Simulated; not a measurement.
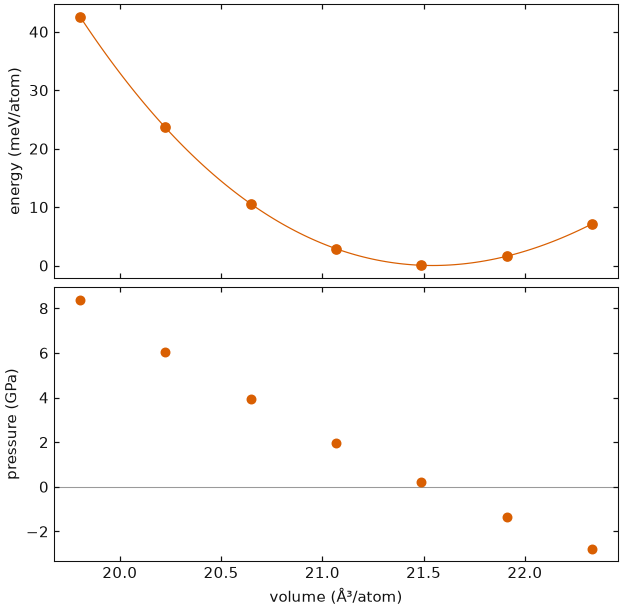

The figure shows the energy and pressure against volume for LuP, space group Fm-3m (No. 225).

Structure:
```
Lu P
1.0
     0.00000    2.76186    2.76186
     2.76186    0.00000    2.76186
     2.76186    2.76186    0.00000
Lu P
1 1
Cartesian
  0.0000 0.0000 0.0000
  2.7619 2.7619 2.7619
```

How it was computed, with an electronic-structure code: plane-wave DFT, no spin polarisation; energies at scaled volumes of the given cell, shape and fractions fixed, counted from the fit's minimum, third-order Birch-Murnaghan fit. Level: revPBE.

k mesh 8×8×8; occupations Methfessel–Paxton; smearing width 0.1 eV; potentials built-in PAW earlier set; wave cutoff 680 eV; density cutoff 3400 eV.

What equilibrium volume and bulk modulus follow from the curve?

A third-order Birch–Murnaghan fit gives V0 = 21.54 Å³/atom, B0 = 84.2 GPa and B′ = 4.1.

Read off the course of the pressure.

It falls from 8.39 GPa at volume 19.80 Å³/atom to −2.77 GPa at 22.33 Å³/atom, and changes sign near 21.54 Å³/atom.

Keep in mind: the functional was run on potentials made for another functional.

The computed values:

```csv
volume (Å³/atom),energy (meV/atom),pressure (GPa)
19.80,42.60,8.39
20.22,23.65,6.05
20.65,10.58,3.92
21.07,2.85,1.98
21.49,0.03,0.20
21.91,1.62,-1.37
22.33,7.11,-2.77
```

The revPBE equation of state behind this (2 atoms in its input) took 15 s of wall time on 2 threads of Arm Neoverse V1. The host was shared, so the time is rough. The program was a development build.
